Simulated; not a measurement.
**KS3Br (model structure): second-harmonic generation and kin**

How strongly does KS3Br (model structure) double the frequency of light? The structure is a model built here, which may or may not match a known phase. It was built so: All I replaced by Br and O replaced by S in the R3m structure of KIO3.

Calculated with an electronic-structure code; DFT, PBE, plane-wave PAW, default files, scalar-relativistic, independent-particle optical response without local fields.

### 1. The starting structure

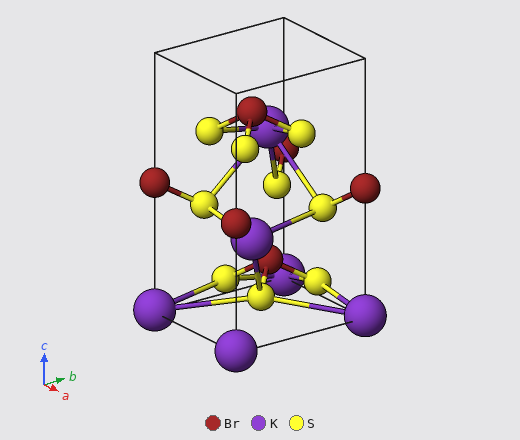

The cell as given, slightly off an axis (bromine red, potassium purple, sulfur yellow). This picture shows the conventional cell, with its axes. Bonds to atoms that aren't drawn are left out. Some periodic images of atoms are drawn too.

Coordinates:

```cif
data_structure
_symmetry_space_group_name_H-M 'R3m:H'
_symmetry_Int_Tables_number 160
_cell_length_a 7.3751
_cell_length_b 7.3751
_cell_length_c 9.2185
_cell_angle_alpha 90.000
_cell_angle_beta 90.000
_cell_angle_gamma 120.000
_cell_volume 434.23
loop_
_atom_site_label
_atom_site_type_symbol
_atom_site_symmetry_multiplicity
_atom_site_Wyckoff_symbol
_atom_site_fract_x
_atom_site_fract_y
_atom_site_fract_z
_atom_site_occupancy
Br1 Br 3 a 0.33333 0.66667 0.16667 1
K1 K 3 a 0.33333 0.66667 0.67597 1
S1 S 9 b 0.04200 0.52100 0.06520 1
```

### 2. Relaxation

The structure was built or cut out here, so it is relaxed before any spectrum is computed.

This step: DFT, PBE, plane-wave PAW, default files, scalar-relativistic, relaxation.

The input, input.yaml:

```yaml
crystal:
  lattice:
    - [3.687534, 2.12899875, 3.07282867]
    - [-3.687534, 2.12899875, 3.07282867]
    - [0.0, -4.2579975, 3.07282867]
  atoms:
    - { symbol: Br, position: [0.5, 0.5, 0.5] }
    - { symbol: K, position: [0.0093, 0.0093, 0.0093] }
    - { symbol: S, position: [0.1072, 0.5442, 0.5442] }
    - { symbol: S, position: [0.5442, 0.5442, 0.1072] }
    - { symbol: S, position: [0.5442, 0.1072, 0.5442] }
kpoints:
  mp_grid: { grid: [4, 4, 4] }
scf:
  occupations: { method: fermi_dirac, width: 0.05 }
hamiltonian:
  xc: pbe
  pseudopotentials: { kind: paw }
output:
  forces: true
  stress: true
relax:
  f_tol: 0.02
  max_steps: 50
  cell: {}
```

The run is started by

```console
> dft run input.yaml --threads 2 --pin off --max-ram 5120MiB --backend cpu --events-out ev --progress --plain --runs-dir out
```

Numbers of over 12 decimals in the logs are rounded to 6 here.

What it wrote:

```text
Engine: dft, aarch64-unknown-linux-gnu
Pseudopotentials: kind: paw
Pseudopotential: Br, paw, valence charge 7, recommended cutoff 420 eV (normal), Br.paw
Pseudopotential: K, paw, valence charge 9, recommended cutoff 420 eV (normal), K.paw
Pseudopotential: S, paw, valence charge 6, recommended cutoff 420 eV (normal), S.paw
Functional definition: PBE
  parameter kappa = 0.804
[...]
cell:  # Å, volume = 168.0555 Å³
    - [3.787263, 2.186577, 3.382293]
    - [-3.787263, 2.186577, 3.382293]
    - [1.026627467056626e-17, -4.373155, 3.382293]
  atoms:
    - { symbol: Br, position: [0.370016, 0.370016, 0.370016] }
    - { symbol: K, position: [0.058406, 0.058406, 0.058406] }
    - { symbol: S, position: [-0.053927, 0.665203, 0.665203] }
    - { symbol: S, position: [0.665203, 0.665203, -0.053927] }
    - { symbol: S, position: [0.665203, -0.053927, 0.665203] }
[key lines of the parts left out:]
SCF converged after 6 iterations
Free energy (F): -7028.595540 eV
Fermi energy:    2.539822 eV
P = ⅓ Tr σ = 0.0217 GPa (0.217 kbar)
```

Run time: 43 s. Hardware: 2 threads of Arm Neoverse V1, shared host; peak memory 0.31 GiB.

Relaxation path:

```
step  energy less that of the first step (eV)  largest force component (eV/Å)  pressure (GPa)  volume (Å³)
   1                                   0.0000                          2.2024            5.22       144.74
   2                                  -0.5957                          0.4650            0.45       149.82
   3                                  -0.7224                          0.1301           -0.17       148.77
   4                                  -0.8613                          0.1367            0.20       142.77
   5                                  -0.9414                          0.2862            0.97       140.21
   6                                  -1.0005                          0.3506            1.05       142.68
   7                                  -1.1216                          0.9614            1.40       145.67
   8                                  -1.7686                          1.9261            4.23       143.57
   9                                  -2.0776                          1.4171            8.14       147.09
  10                                  -2.7744                          0.7852            1.10       165.41
  11                                  -3.0448                          0.8357            1.23       179.11
  12                                  -3.1660                          0.4451            0.69       177.75
  13                                  -3.2777                          0.2288           -0.10       177.68
  14                                  -3.3652                          0.2199           -0.36       177.55
  15                                  -3.4698                          0.2570           -0.40       173.85
  16                                  -3.5128                          0.2322            0.19       169.16
  17                                  -3.4948                          0.1149            0.70       158.36
  18                                  -3.5269                          0.0718           -0.05       169.02
  19                                  -3.5320                          0.0781           -0.01       169.75
  20                                  -3.5330                          0.0657           -0.09       168.12
  21                                  -3.5332                          0.0012            0.00       168.06
 22*                                  -3.5351                          0.0005            0.02       168.06
```

Relaxation steps marked * repeat the geometry before them on a plane-wave basis chosen anew for their cell, so energy and pressure can jump there. Relaxation step 17 was tried and not accepted.

The run keeps the 6 symmetry operations that it works with, so distortions that break them were not tested.

```
conventional cell, symmetrised  before   after   change
                         a (Å)   7.375   7.575   +2.7 %
                         b (Å)   7.375   7.575   +2.7 %
                         c (Å)   9.218  10.147  +10.1 %
              volume (Å³/atom)   28.95   33.61  +16.1 %
```

The atoms that moved most (Å, as changes of fractional coordinates times the final cell):

```
atom      dx      dy      dz  length
 Br1   0.000   0.000  -1.319   1.319
  S3  -1.068  -0.617   0.274   1.264
  S5   1.068  -0.617   0.274   1.264
  S4   0.000   1.234   0.274   1.264
  K2   0.000   0.000   0.498   0.498
```

The relaxation ends with a largest force component of 5.1e-4 eV/Å and a pressure of 0.02 GPa.

### 3. Ground state and bands

The self-consistent density comes first; it also tells whether there is a gap, which decides the occupations and the need for a Drude term.

This step: DFT, PBE, plane-wave PAW, default files, scalar-relativistic, ground state.

The input, input.yaml:

```yaml
crystal:
  lattice:
    - [3.7872630962, 2.1865773681, 3.3822926211]
    - [-3.7872630962, 2.1865773681, 3.3822926211]
    - [0.0, -4.3731547362, 3.3822926211]
  atoms:
    - { symbol: Br, position: [0.3700163366, 0.3700163366, 0.3700163366] }
    - { symbol: K, position: [0.0584057016, 0.0584057016, 0.0584057016] }
    - { symbol: S, position: [-0.0539270518, 0.6652025068, 0.6652025068] }
    - { symbol: S, position: [0.6652025068, 0.6652025068, -0.0539270518] }
    - { symbol: S, position: [0.6652025068, -0.0539270518, 0.6652025068] }
kpoints:
  mp_grid: { grid: [4, 4, 4] }
  band_path:
    path:
      - [[0.0, 0.0, 0.0], [0.5, 0.0, 0.0], [0.5, 0.4452891, -0.4452891]]
      - [[0.5547109, 0.5, 0.4452891], [0.5, 0.5, 0.5], [0.0, 0.0, 0.0], [0.47264455, 0.0, -0.47264455]]
      - [[0.52735545, 0.47264455, 0.0], [0.5, 0.5, 0.0], [0.52735545, 0.52735545, 0.4452891], [0.5, 0.5, 0.5]]
      - [[0.5, 0.0, 0.0], [0.5547109, 0.47264455, 0.47264455]]
    npoints: 7
scf:
  occupations: { method: fermi_dirac, width: 0.05 }
  n_extra_bands: 9
hamiltonian:
  xc: pbe
  pseudopotentials: { kind: paw }
output:
  forces: true
  stress: true
  populations: true
  write_bands: true
```

What it wrote:

```text
[...]
Crystal: 5 atoms, lattice volume = 168.056 Å³
Basis set: ecut = 420 eV, 3299 PW (Γ), exchange–correlation on 80×80×80 points (8 copies of the dense FFT grid, shifted against one another)
Bands: 26, of which v1, the nominal top of the filled ones, is band 17 counted from 1 (16 counted from 0)
[...]
k-points: 13 of 64 (time reversal used)
[...]
SCF 1 converged in 6 iterations: F = -7028.595540 eV  dr2 = 5.68e-8
[...]
SCF converged after 6 iterations
Free energy (F): -7028.595540 eV
[...]
Fermi energy:    2.539827 eV
[...]
```

The job ended after 9.7 s (2 threads; peak memory 0.42 GiB; 19 s of CPU time).

Read-outs, printed or worked out from the files:

```
free energy                  : -7028.5955 eV
Fermi energy                 : 2.540 eV
gap by band count            : 1.520 eV
electrons                    : 34
symmetry operations          : 6
pressure                     : 0.02160 GPa
volume                       : 168.1 Å³
gap on the path              : 1.520 eV
least direct gap on the path : 1.670 eV
```

There is a gap, 1.52 eV on the path. The cell is left with a pressure of 0.0 GPa after its relaxation.

### 4. Spectrum

With the density converged, the vertical transitions are summed over the zone.

This step: DFT, PBE, plane-wave PAW, default files, scalar-relativistic, independent-particle optical response without local fields.

input.yaml, the sections that differ from step 3:

```yaml
kpoints:
  mp_grid: { grid: [4, 4, 4] }
scf:
  occupations: { method: fixed }
output:
  optics:
    e_range: [0, 30]
    de: 0.05
    sigma: 0.15
    nscf_kmesh: { grid: [6, 6, 6] }
    bands: auto
# crystal, hamiltonian: as in step 3
```

What it wrote:

```text
[...]
Crystal: 5 atoms, lattice volume = 168.056 Å³
Basis set: ecut = 420 eV, 3299 PW (Γ)
Bands: 22, of which v1, the nominal top of the filled ones, is band 17 counted from 1 (16 counted from 0)
Symmetry: 6 space group operations
[...]
k-points: 13 of 64 (time reversal used)
[...]
SCF iter   1: F=—  HF=-7028.607757 eV  |F-HF|=—  |Δ(HF+E_count)|=         —  Δρ=4.52e-3  dr2=3.93e-2  ethr=1.77e-3  ⟨swp⟩=5.0  Hψ=1281  notcnv=0  defer=32
[...]
SCF iter  10: F=-7028.595770 eV  HF=-7028.595770 eV  |F-HF|=1.82e-12  |Δ(HF+E_count)|=  1.00e-11  Δρ=1.68e-8  dr2=7.82e-13  ethr=1.00e-12  ⟨swp⟩=11.2  Hψ=1360  notcnv=0
SCF 1 converged in 10 iterations: F = -7028.595770 eV  dr2 = 7.82e-13
[...]
NSCF: frozen V_eff on 32 k-points
[...]
output.optics: what the bands over the 89 summed would add to eps1, eps2 and the energy-loss function is held between a lower and an upper bound (8 Lanczos steps). eps1, eps2 and their loss function (loss_summed_bands) are given on every row as the summed bands alone make them. Along an axis, on a row where the two bounds hold the loss function to about 1 % of the greater of itself and 0.5 % of |1/eps|, its cell (loss_completed) is given, with the completed eps1 and eps2 that it is formed of (a cell that is left empty reads nan in the table and null in the record). The two bounds hold it so along every axis on 520 of the 562 rows up to 28.050 eV; [rest of the remark cut]
SCF converged after 10 iterations
Free energy (F): -7028.595770 eV
[...]
Internal energy: -7028.595770 eV  (E = F + TS)
E sigma→0 (E₀):  -7028.595770 eV
Fermi energy:    1.794546 eV
[...]
--- Band table (eV; the first three rows and the last of 13) ---
  k-point 0: bands = [... 13 lower, 0.8529, 0.9195, 1.2201, 1.2201, 3.3215, 4.7457, 4.7457, 5.8993, ... 1 higher]
  k-point 1: bands = [... 13 lower, 0.8217, 0.9330, 1.2559, 1.4388, 3.3257, 4.3576, 4.7808, 6.5571, ... 1 higher]
  k-point 2: bands = [... 13 lower, 0.7723, 0.9948, 1.2509, 1.6444, 3.3143, 4.1388, 4.8495, 7.0272, ... 1 higher]
  k-point 12: bands = [... 13 lower, 0.8576, 0.8576, 1.7945, 1.7945, 3.6271, 4.3450, 4.3450, 7.0650, ... 1 higher]
```

Run time: 96 s. Hardware: 2 threads; peak memory 1.2 GiB.

Reading the cycles: dr2 is the Hartree energy of the density residual (eV), the measure of convergence; HF is the Harris–Foulkes estimate of the energy, which meets the free energy F at convergence.

This step gave:

| Quantity | Value |
| --- | --- |
| electronic dielectric constant ε∞, mean over x, y and z (by symmetry where fewer were run) | 4.739 |
| absorption onset, first axis (α over 10⁴ cm⁻¹, or the direct gap if that lies higher) | 1.709 eV |
| main peak of Im epsilon, first axis | 5.620 eV |
| centre of weight of the strongest loss peak in the window | 22.23 eV |
| photocurrent from vertical transitions in a film 500 nm thick on a perfect mirror (two passes), AM1.5G, no front reflection, all carriers collected | 21.92 mA/cm² |
| least direct gap on the mesh | 1.670 eV |
| bands summed | 89 |
| spectra valid up to | 28.10 eV |
| program's estimate of the k-sum error in Im epsilon | 0.06 % |
| electrons in the f-sum | 28.32 |

The Im ε has structure finer than the step of the table below, so its rows give means over 1 eV, whole bins alone (the curve runs from 0 to 25.9 eV). Peaks (eV: height): E ∥ x or y 3.5: 10.3, 5.6: 11.6, 6.7: 6.01, 7.8: 7.92, 9.3: 3.15; E ∥ z 3.5: 1.00, 7.2: 5.81, 9.2: 3.25, 10.7: 3.79, 21.3: 1.16.

Table of Im ε by photon energy; means over each step:

```
photon energy (eV)  E ∥ x or y   E ∥ z
                 1      5.0e-4  2.5e-4
                 2        1.02   0.107
                 3        5.70   0.571
                 4        5.21   0.577
                 5        1.15   0.112
                 6        4.78    1.15
                 7        4.66    3.84
                 8        5.09    3.23
                 9        2.40    2.62
                10        1.99    2.33
                11        1.72    3.13
                12        1.11    2.24
                13        1.22    1.87
                14       0.778    1.75
                15       0.537    1.21
                16       0.463   0.598
                17       0.352   0.454
                18       0.374   0.420
                19       0.478   0.496
                20       0.884   0.710
                21       0.848   0.917
                22       0.444   0.589
                23       0.296   0.436
                24       0.264   0.265
                25       0.192   0.158
```

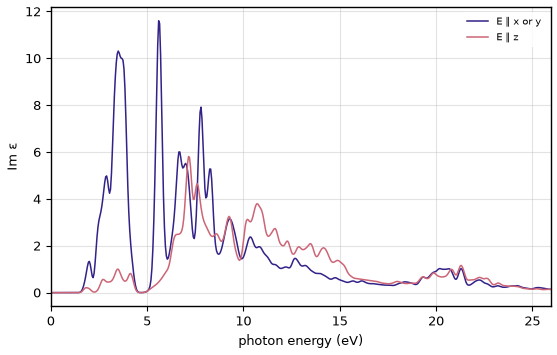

Im ε, plotted against photon energy.

### 5. Second-order susceptibility

Perturbation theory gives the static χ(2) as a third derivative of the energy, with local fields and without empty bands; it vanishes with a centre of inversion.

This step: DFT, PBE, plane-wave PAW, default files, scalar-relativistic, static second-order response by perturbation theory.

input.yaml: that of step 4 with these lines changed.

```diff
@@ -18,8 +18,3 @@
   pseudopotentials: { kind: paw }
-output:
-  optics:
-    e_range: [0, 30]
-    de: 0.05
-    sigma: 0.15
-    nscf_kmesh: { grid: [6, 6, 6] }
-    bands: auto
+dielectric:
+  raman: true
```

What it wrote:

```text
[...]
Crystal: 5 atoms, lattice volume = 168.056 Å³
Basis set: ecut = 420 eV, 3299 PW (Γ), exchange–correlation on 80×80×80 points (8 copies of the dense FFT grid, shifted against one another)
Bands: 22, of which v1, the nominal top of the filled ones, is band 17 counted from 1 (16 counted from 0)
[...]
k-points: 24 of 64 (irreducible under 2 space group operations, time reversal used)
[...]
SCF 1 converged in 9 iterations: F = -7028.595540 eV  dr2 = 7.78e-12
[...]
DFPT response loops at Γ: preconditioner auto → Resta (q_TF=auto, 2.090 Å⁻¹)  ε∞=6.3 (no band partly filled); β = 1.00, the filter's whole step (`scf.mixing.beta` (0.50) is not read by the response loops at its default; to damp them type it under 1.00, their step now; it binds the ground state too); Broyden in place of MSR1
[...]
Bands: 18, of which v1, the nominal top of the filled ones, is band 17 counted from 1 (16 counted from 0)
k-points: 28 of 216 (time reversal used)
[...]
SCF 1 converged in 5 iterations: F = -7028.590383 eV  dr2 = 1.94e-11
[...]
SCF converged after 9 iterations
Free energy (F): -7028.595540 eV
[...]
Fermi energy:    1.794535 eV
[...]
ε∞ (high-frequency dielectric tensor):
[...]
solved inside a basis spanned on kpoints, on 6×6×6 k-points: ε∞ is read to err by 1.2e-2, Z* by 1.1e-2 e (field_mesh: kpoints solves on kpoints); Z* is corrected for what the basis lacks
[...]
```

The job ended after 4.4 min (2 threads; peak memory 1.1 GiB).

Read-outs, printed or worked out from the files:

```
largest chi(2) component at low energy : 150.7 pm/V
```

Static second-order susceptibility; symmetry ties some of these components together. Chi2, by row:

```
component  χ(2) (pm/V)  d (pm/V)
      xxy        150.7     75.37
      xxz       -27.78    -13.89
      yyy       -150.7    -75.37
      yyz       -27.78    -13.89
      zzz         4.42      2.21
```

### 6. What came out

- gap on the path: 1.52 eV
- least direct gap on the path: 1.67 eV
- electronic dielectric constant ε∞, mean over x, y and z (by symmetry where fewer were run) (independent particles): 4.74
- absorption onset, first axis (α over 10⁴ cm⁻¹, or the direct gap if that lies higher): 1.71 eV
- main peak of Im epsilon, first axis: 5.62 eV
- centre of weight of the strongest loss peak in the window, first axis: 22.2 eV
- photocurrent from vertical transitions in a film 500 nm thick on a perfect mirror (two passes), AM1.5G, no front reflection, all carriers collected: 21.9 mA/cm²
- largest chi(2) component at low energy (second-order susceptibility): 151 pm/V

The largest component at low energy is 151 pm/V. In the base spectrum excitons and phonon-assisted transitions are missing, and so are local fields; PBE gaps are as a rule too small, which pulls the onset down and ε∞ up. In the base run ε includes the program's bounded estimate of what the bands above those summed add. The cell grew by 16 % in the relaxation, which can come from the guessed start or, where layers or molecules are weakly bound, from the missing dispersion term; a larger cell lowers ε.

[Logs are printed without paths, hosts, clocks, repeated set-up lines and the standing remarks that a program may print on its own settings, such as how far it seeks lower states.]

[Hosts, paths, dates, database ids (printed as entryN), source tags and the programs' standing remarks are cut or masked in the printed files.]
